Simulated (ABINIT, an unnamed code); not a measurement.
TlBr (Pm-3m), treated twice.

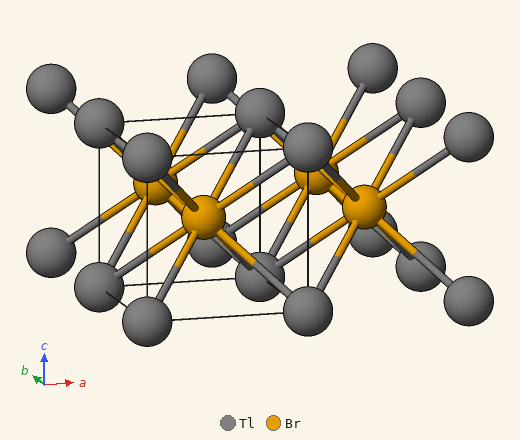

The structure (thallium grey, bromine orange). 2×2×1 cells are drawn. Some periodic images of atoms are drawn too.

```
Tl Br
1.0
     3.98000    0.00000    0.00000
     0.00000    3.98000    0.00000
     0.00000    0.00000    3.98000
Tl Br
1 1
Direct
  0.00000 0.00000 0.00000
  0.50000 0.50000 0.50000
```

The cell and positions come from the Crystallography Open Database and are kept as given unless a step says otherwise. Spin-orbit coupling is left out unless a run names it.

The first (ABINIT, G0W0 on PBE, norm-conserving files, 2×2×2 mesh, 51 bands, screening to 114.3 eV, Godby-Needs plasmon pole) moved the gap on the mesh from 1.86 eV to 2.33 eV.

Q: What gap does the second give (ABINIT, G0W0 on PBE, norm-conserving files, 2×2×2 mesh, 51 bands, screening to 114.3 eV, Hybertsen-Louie plasmon pole)?

2.34 eV, that is +0.01 eV from the first. These two treatments agree here; that need not hold for other pole counts or grids.

In the G0W0 run levels were corrected at 2 k points alone, so a gap called «on the mesh» is the least over those, and an edge elsewhere would be missed.

The 2×2×2 mesh is coarse for this cell, which bears on the long-range parts of exchange and screening.

Measured cost of this study's runs, whether or not they are used above (ABINIT, PBE, TlBr, 2 atoms, cutoff 27 Ha), all on 1 thread of Arm Neoverse V2, shared host:

| run | k-mesh | bands | screening cutoff | frequencies | runs | wall time |
| --- | --- | --- | --- | --- | --- | --- |
| SCF | 6×6×6 | – | – | – | 1 | 19 s |
| states at fixed density | 2×2×2 | 122 | – | – | 1 | 39 s |
| screening | 2×2×2 | 51 | 4.2 Ha | plasmon pole | 1 | 4.7 s |
| G0W0 self-energy | 2×2×2 | 51 | 4.2 Ha | plasmon pole | 2 | 5.6 to 5.7 s each |

Each time is that of one step. Some steps read the files of earlier runs, which need not all be listed here.

[Paths, hosts, dates, memory and timing lines, banners, echoed tables and standing remarks are left out of the program output.]

[Logs are printed without paths, hosts, clocks, repeated set-up lines and the standing remarks that a program may print on its own settings, such as how far it seeks lower states.]

[Runs of the session that timed out or met a known fault of the program may be left out.]

[Hosts, paths, dates, database ids (printed as entryN), source tags and the programs' standing remarks are cut or masked in the printed files.]

[G0W0 gaps are taken among the corrected bands and points alone; a level outside them can change the order at an edge.]

[Where the unnamed code stands beside ABINIT at settings called matched, ABINIT's density can come from a denser mesh and the files from another edition; pairs whose starting gaps differed by over 0.03 eV were left out, so agreement reads better than it is.]
